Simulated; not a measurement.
# Polarisability and absorbance of two-dimensional MnS (model structure), part 2 of 2

A sheet has no bulk dielectric constant, so the results for MnS (model structure) are given per area. The structure is a model built here, which may or may not match a known phase.

DFT, PBE+U, plane-wave PAW, default files, scalar-relativistic, independent-particle optical response without local fields.

So far: The starting structure; Relaxation.

In doubt: warnings of the run leave room for a lower electronic state, so energies may not be the lowest and differences between runs may mislead.

## 3. Ground state and bands

First the ground state: is it a metal or has it a gap?

This step: DFT, PBE+U, plane-wave PAW, default files, scalar-relativistic, ground state.

The cell differs from the one that the last finished run ended in (c 29.713 → 17.310 Å).

Input file input.yaml:

```yaml
crystal:
  lattice:
    - [4.4751122579, 0.0, 0.0]
    - [0.0, 4.4751122579, 0.0]
    - [0.0, 0.0, 17.31]
  atoms:
    - { symbol: Mn, position: [0.0, 0.5, 0.5], spin: 4.0 }
    - { symbol: Mn, position: [0.5, 0.0, 0.5], spin: 4.0 }
    - { symbol: S, position: [0.0, 0.0, 0.4332357867] }
    - { symbol: S, position: [0.5, 0.5, 0.5667642133] }
magnetization:
  spin_polarized: true
kpoints:
  mp_grid: { grid: [6, 6, 1] }
  band_path:
    path: [[0.5, 0.5, 0.0], [0.0, 0.0, 0.0], [0.0, 0.5, 0.0], [0.5, 0.5, 0.0]]
    npoints: 20
scf:
  occupations: { method: fermi_dirac, width: 0.05 }
  n_extra_bands: 12
hamiltonian:
  xc: pbe
  pseudopotentials: { kind: paw }
  hubbard: [{ species: Mn, l: d, u_eff: 3.9 }]
output:
  forces: true
  stress: true
  populations: true
  write_bands: true
```

Started as:

```
$ dft run input.yaml --threads 4 --pin off --max-ram 8192MiB --backend cpu --events-out ev --progress --plain --runs-dir out
```

Numbers of over 12 decimals in the logs are rounded to 6 here.

The program printed:

```text
[...]
Crystal: 4 atoms, lattice volume = 346.661 Å³
Basis set: ecut = 420 eV, 6833 PW (Γ), exchange–correlation on 60×60×240 points (8 copies of the dense FFT grid, shifted against one another)
Bands: 33, of which v1, the nominal top of the filled ones, is band 21 counted from 1 (20 counted from 0)
Symmetry: 16 space group operations
[...]
k-points: 10 of 36
[...]
Starting moments: Σ|m| = 8 μB on 2 of 4 sites
[...]
SCF iter   1: F=—  HF=-9601.028484 eV  |F-HF|=—  |Δ(HF+E_count)|=         —  Δρ=2.85e-2 (↑2.85e-2 ↓2.29e-2)  dr2=2.56e0  dr2_m=1.77e0  M=10.000 μB ∫|m|=10.000 μB  β_m=1.00  ethr=3.10e-3  ⟨swp⟩=9.3  Hψ=3501  notcnv=0  defer=5
[...]
SCF iter  11: F=-9601.605169 eV  HF=-9601.605169 eV  |F-HF|=1.52e-8  |Δ(HF+E_count)|=   5.94e-7  Δρ=2.42e-6 (↑2.42e-6 ↓1.02e-6)  dr2=3.01e-8  dr2_m=2.63e-9  M=10.000 μB ∫|m|=10.001 μB  ethr=2.38e-10  ⟨swp⟩=13.3  Hψ=3798  notcnv=0
SCF 1 converged in 11 iterations: F = -9601.605169 eV  dr2 = 3.01e-8
[...]
NSCF: frozen V_eff on 61 k-points
SCF converged after 11 iterations
Magnetization: 10.0000 μB (26.0000 up, 16.0000 down)
Absolute magnetization: 10.0006 μB (∫|ρ↑−ρ↓|, with the PAW one-centre terms)
[...]
Per-site moments (μB) at R_I (Å): [(4.423060, 1.038835), (4.423060, 1.038835), (0.078938, 1.038835), (0.078938, 1.038835)]
Free energy (F): -9601.605169 eV
[...]
Internal energy: -9601.605169 eV  (E = F + TS)
E sigma→0 (E₀):  -9601.605169 eV
Fermi energy:    -1.627462 eV
[...]
--- Forces (eV/Å), atoms counted from 1 ---
  atom   1  Mn     0.00000000     0.00000000     0.00000000
  atom   2  Mn     0.00000000     0.00000000     0.00000000
  atom   3  S      0.00000000     0.00000000    -0.00459630
  atom   4  S      0.00000000     0.00000000     0.00459630
  max |Σ_I F_I| component: 2.78e-17 eV/Å
--- Stress (GPa, compression-positive) ---
        0.016638       0.000000       0.000000
        0.000000       0.016638       0.000000
        0.000000       0.000000       0.005046
  P = ⅓ Tr σ = 0.0128 GPa (0.128 kbar)
--- Band table (eV; the first three rows and the last of 20) ---
  k-point 0 ↑: bands = [... 17 lower, -7.1933, -6.9988, -6.6431, -5.1152, -5.1152, -4.7095, -2.8653, -2.8653, ... 8 higher]
  k-point 1 ↑: bands = [... 17 lower, -7.2151, -7.0899, -6.8530, -5.7235, -4.8566, -4.7999, -3.1009, -2.9351, ... 8 higher]
  k-point 2 ↑: bands = [... 17 lower, -7.3302, -7.2023, -7.0662, -6.4122, -5.3259, -4.1856, -3.2532, -3.1672, ... 8 higher]
  k-point 9 ↓: bands = [... 17 lower, -0.2718, 0.1395, 0.1395, 0.5244, 0.5244, 0.7785, 0.7785, 1.5265, ... 8 higher]
Occupation matrices written to <dir>
--- Löwdin populations: 4 sites ---
  site symbol       q [e]    m [muB]
     0     Mn     13.8427     4.7703
     1     Mn     13.8427     4.7703
     2      S      6.9876     0.1819
     3      S      6.9876     0.1819
  spilling = 0.008078 (of n_electrons = 42.000000)
```

Wall time 9 s (4 threads of Intel Xeon Platinum 8488C (Sapphire Rapids), shared host); peak memory 1.2 GiB.

The column dr2 measures how far the density is from self-consistency, as an energy; F and HF (Harris–Foulkes) agree once it is small.

Numbers from this step:

| Item | Value |
| --- | --- |
| free energy | -9601.6052 eV |
| Fermi energy | -1.627 eV |
| gap by band count | 1.846 eV |
| magnetization | 10.000 μB |
| absolute magnetization | 10.00 μB |
| site moments | 4.423, 4.423, 0.07894, 0.07894 μB |
| electrons | 42 |
| symmetry operations | 16 |
| gap on the k-mesh | 1.846 eV |
| gap on the path | 1.832 eV |

There is a gap, 1.83 eV on the path, so no carriers' term is needed.

Both spins together. The electronic bands at the labelled points (eV, zero at the Fermi level; v1 is the highest filled band, c1 the lowest empty one):

| point | v4 | v3 | v2 | v1 | c1 | c2 | c3 | c4 |
| --- | --- | --- | --- | --- | --- | --- | --- | --- |
| M | -2.69 | -2.69 | -2.47 | -2.47 | 1.36 | 1.36 | 1.77 | 1.77 |
| Γ | -2.97 | -1.24 | -1.24 | -1.01 | 0.89 | 1.43 | 1.64 | 2.04 |
| X | -1.97 | -1.97 | -1.45 | -1.45 | 1.69 | 1.69 | 1.73 | 1.73 |
| M | -2.69 | -2.69 | -2.47 | -2.47 | 1.36 | 1.36 | 1.77 | 1.77 |

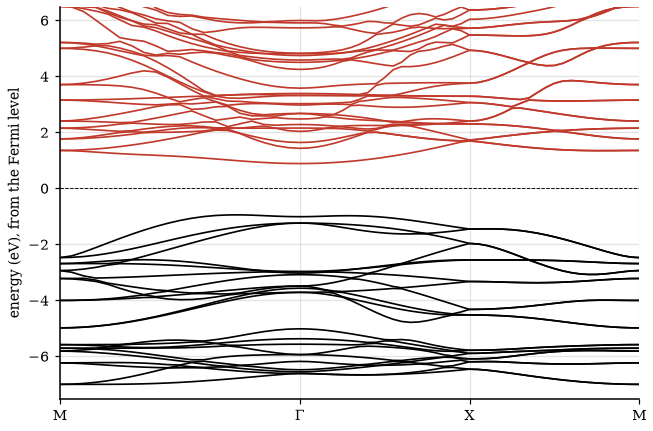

Electronic bands along the path; lines of filled and empty bands in two colours.

## 4. Spectrum

With the density converged, the vertical transitions are summed over the zone.

This step: DFT, PBE+U, plane-wave PAW, default files, scalar-relativistic, independent-particle optical response without local fields.

input.yaml, the sections that differ from step 3:

```yaml
kpoints:
  mp_grid: { grid: [6, 6, 1] }
scf:
  occupations: { method: gaussian, width: 0.02 }
output:
  optics:
    e_range: [0, 12]
    de: 0.05
    sigma: 0.15
    nscf_kmesh: { grid: [12, 12, 1] }
    bands: { spectra_wanted_up_to: 12 }
# crystal, magnetization, hamiltonian: as in step 3
```

The program printed:

```text
[...]
Crystal: 4 atoms, lattice volume = 346.661 Å³
Basis set: ecut = 420 eV, 6833 PW (Γ)
Bands: 30, of which v1, the nominal top of the filled ones, is band 21 counted from 1 (20 counted from 0)
Symmetry: 16 space group operations
[...]
k-points: 10 of 36
[...]
Starting moments: Σ|m| = 8 μB on 2 of 4 sites
[...]
SCF iter   1: F=—  HF=-9601.028265 eV  |F-HF|=—  |Δ(HF+E_count)|=         —  Δρ=2.85e-2 (↑2.85e-2 ↓2.29e-2)  dr2=2.56e0  dr2_m=1.77e0  M=10.000 μB ∫|m|=10.000 μB  β_m=1.00  ethr=3.10e-3  ⟨swp⟩=9.6  Hψ=3115  notcnv=0
[...]
SCF iter  15: F=-9601.605176 eV  HF=-9601.605176 eV  |F-HF|=7.28e-12  |Δ(HF+E_count)|=  1.58e-10  Δρ=1.48e-8 (↑1.08e-8 ↓1.48e-8)  dr2=2.07e-12  dr2_m=3.06e-13  M=10.000 μB ∫|m|=10.001 μB  ethr=1.00e-12  ⟨swp⟩=6.8  Hψ=2253  notcnv=0
SCF 1 converged in 15 iterations: F = -9601.605176 eV  dr2 = 2.07e-12
[...]
output.optics: what the bands over the 72 summed would add to eps1, eps2 and the energy-loss function is held between a lower and an upper bound (9 Lanczos steps). eps1, eps2 and their loss function (loss_summed_bands) are given on every row as the summed bands alone make them. Along an axis, on a row where the two bounds hold the loss function to about 1 % of the greater of itself and 0.5 % of |1/eps|, its cell (loss_completed) is given, with the completed eps1 and eps2 that it is formed of (a cell that is left empty reads nan in the table and null in the record). The two bounds hold it so along every axis on all 241 rows up to 12.000 eV. [rest of the remark cut]
SCF converged after 15 iterations
Magnetization: 10.0000 μB (26.0000 up, 16.0000 down)
Absolute magnetization: 10.0006 μB (∫|ρ↑−ρ↓|, with the PAW one-centre terms)
[...]
Per-site moments (μB) at R_I (Å): [(4.423070, 1.038835), (4.423070, 1.038835), (0.078933, 1.038835), (0.078933, 1.038835)]
Free energy (F): -9601.605176 eV
[...]
Internal energy: -9601.605176 eV  (E = F + TS)
E sigma→0 (E₀):  -9601.605176 eV
Fermi energy:    -1.662908 eV
[...]
--- Band table (eV; the first three rows and the last of 20) ---
  k-point 0 ↑: bands = [... 17 lower, -7.1933, -6.9989, -6.6431, -5.1152, -5.1152, -4.7095, -2.8653, -2.8653, ... 5 higher]
  k-point 1 ↑: bands = [... 17 lower, -7.2151, -7.0899, -6.8530, -5.7235, -4.8567, -4.7999, -3.1009, -2.9352, ... 5 higher]
  k-point 2 ↑: bands = [... 17 lower, -7.3303, -7.2024, -7.0662, -6.4122, -5.3260, -4.1856, -3.2533, -3.1672, ... 5 higher]
  k-point 9 ↓: bands = [... 17 lower, -0.2718, 0.1394, 0.1394, 0.5244, 0.5244, 0.7784, 0.7784, 1.5264, ... 5 higher]
Occupation matrices written to <dir>
```

Run time: 53 s. Hardware: 4 threads; peak memory 2.1 GiB.

Read-outs, printed or worked out from the files:

```
magnetization                                         : 10.00 μB
site moments                                          : 4.423, 4.423, 0.07893, 0.07893 μB
static polarisability along x                         : 1.819 Å
onset (0.5 % absorbance, or the direct gap if higher) : 2.662 eV
strongest absorbance peak                             : 7.420 eV
peak absorbance                                       : 13.05 %
least direct gap on the mesh                          : 2.442 eV
bands summed                                          : 72
spectra valid up to                                   : 16.61 eV
program's estimate of the k-sum error in Im epsilon   : 0.05 %
electrons in the f-sum                                : 20.46
```

The absorbance of the free sheet, E ∥ x or y has structure finer than the step of the table below, so its rows give means over 0.5 eV, whole bins alone (the curve runs from 0 to 12 eV). Peaks (eV: height): 4.70: 9.01, 6.10: 12.1, 7.40: 13.0.

Absorbance of the free sheet, E ∥ x or y against photon energy; means over each step:

| photon energy (eV) | absorbance of the free sheet, E ∥ x or y (%) |
| --- | --- |
| 2.0 | 0 |
| 2.5 | 0.201 |
| 3.0 | 1.07 |
| 3.5 | 1.88 |
| 4.0 | 5.50 |
| 4.5 | 7.60 |
| 5.0 | 7.93 |
| 5.5 | 7.48 |
| 6.0 | 11.0 |
| 6.5 | 8.85 |
| 7.0 | 10.2 |
| 7.5 | 12.3 |
| 8.0 | 10.4 |
| 8.5 | 7.62 |
| 9.0 | 6.49 |
| 9.5 | 6.14 |
| 10.0 | 5.93 |
| 10.5 | 5.02 |
| 11.0 | 3.39 |
| 11.5 | 3.62 |

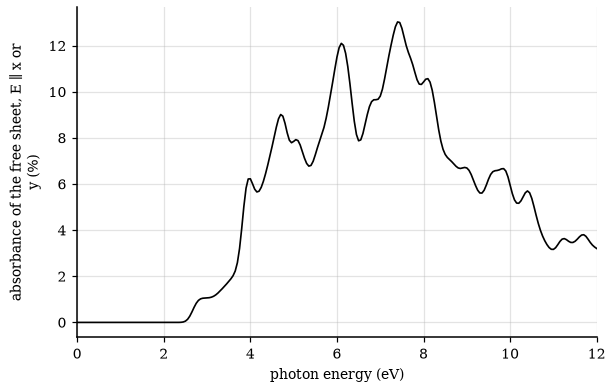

Absorbance of the free sheet, E ∥ x or y against photon energy.

The Im polarisability per area, E ∥ x or y has structure finer than the step of the table below, so its rows give means over 0.5 eV, whole bins alone (the curve runs from 0 to 12 eV). Peaks (eV: height): 4.70: 3.32, 6.10: 3.56, 7.40: 3.20.

Table of Im polarisability per area, E ∥ x or y by photon energy; means over each step:

| photon energy (eV) | Im polarisability per area, E ∥ x or y (Å) |
| --- | --- |
| 2.0 | 0 |
| 2.5 | 0.119 |
| 3.0 | 0.565 |
| 3.5 | 0.855 |
| 4.0 | 2.29 |
| 4.5 | 2.87 |
| 5.0 | 2.72 |
| 5.5 | 2.31 |
| 6.0 | 3.24 |
| 6.5 | 2.36 |
| 7.0 | 2.57 |
| 7.5 | 2.96 |
| 8.0 | 2.30 |
| 8.5 | 1.53 |
| 9.0 | 1.21 |
| 9.5 | 1.08 |
| 10.0 | 0.995 |
| 10.5 | 0.794 |
| 11.0 | 0.502 |
| 11.5 | 0.513 |

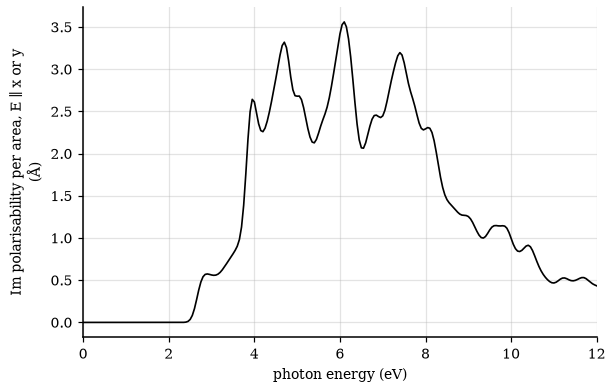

Im polarisability per area, E ∥ x or y, plotted against photon energy.

Table of Re polarisability per area, E ∥ x or y by photon energy:

| photon energy (eV) | Re polarisability per area, E ∥ x or y (Å) |
| --- | --- |
| 0.0 | 1.82 |
| 0.5 | 1.84 |
| 1.0 | 1.89 |
| 1.5 | 1.99 |
| 2.0 | 2.16 |
| 2.5 | 2.59 |
| 3.0 | 2.67 |
| 3.5 | 3.13 |
| 4.0 | 2.81 |
| 4.5 | 2.52 |
| 5.0 | 1.22 |
| 5.5 | 1.43 |
| 6.0 | 1.12 |
| 6.5 | 0.0738 |
| 7.0 | 0.403 |
| 7.5 | -0.604 |
| 8.0 | -0.968 |
| 8.5 | -1.25 |
| 9.0 | -1.01 |
| 9.5 | -0.757 |
| 10.0 | -1.04 |
| 10.5 | -1.02 |
| 11.0 | -0.782 |
| 11.5 | -0.659 |
| 12.0 | -0.676 |

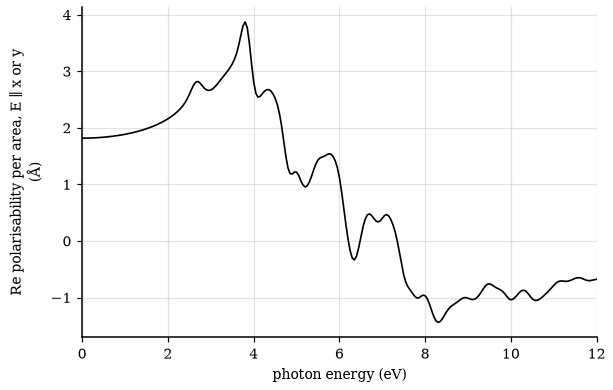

Re polarisability per area, E ∥ x or y, plotted against photon energy.

## 5. Outcome

| Property | Result |
| --- | --- |
| gap on the path | 1.83 eV |
| static polarisability along x | 1.82 Å |
| onset (0.5 % absorbance, or the direct gap if higher) | 2.66 eV |
| strongest absorbance peak | 7.42 eV |
| peak absorbance | 13.0 % |

At this level (PBE+U, independent particles) the MnS sheet has a static in-plane polarisability of 1.82 Å and absorbs 0.0 % of green light at normal incidence. In the base run the highest peak of the absorbance is 13.0 % of normally incident light, at 7.42 eV (E ∥ x, up to 12 eV). Excitons and phonon-assisted transitions are missing, and so are local fields. In the base run ε includes the program's bounded estimate of what the bands above those summed add. The magnetic state comes from one start and need not be the lowest. In the base run the cell is 17.3 Å high, and the in-plane polarisability is (ε − 1) times that height over 4π; a run in another cell uses its own height.

[Logs are printed without paths, hosts, clocks, repeated set-up lines and the standing remarks that a program may print on its own settings, such as how far it seeks lower states.]

[Hosts, paths, dates, database ids (printed as entryN), source tags and the programs' standing remarks are cut or masked in the printed files.]
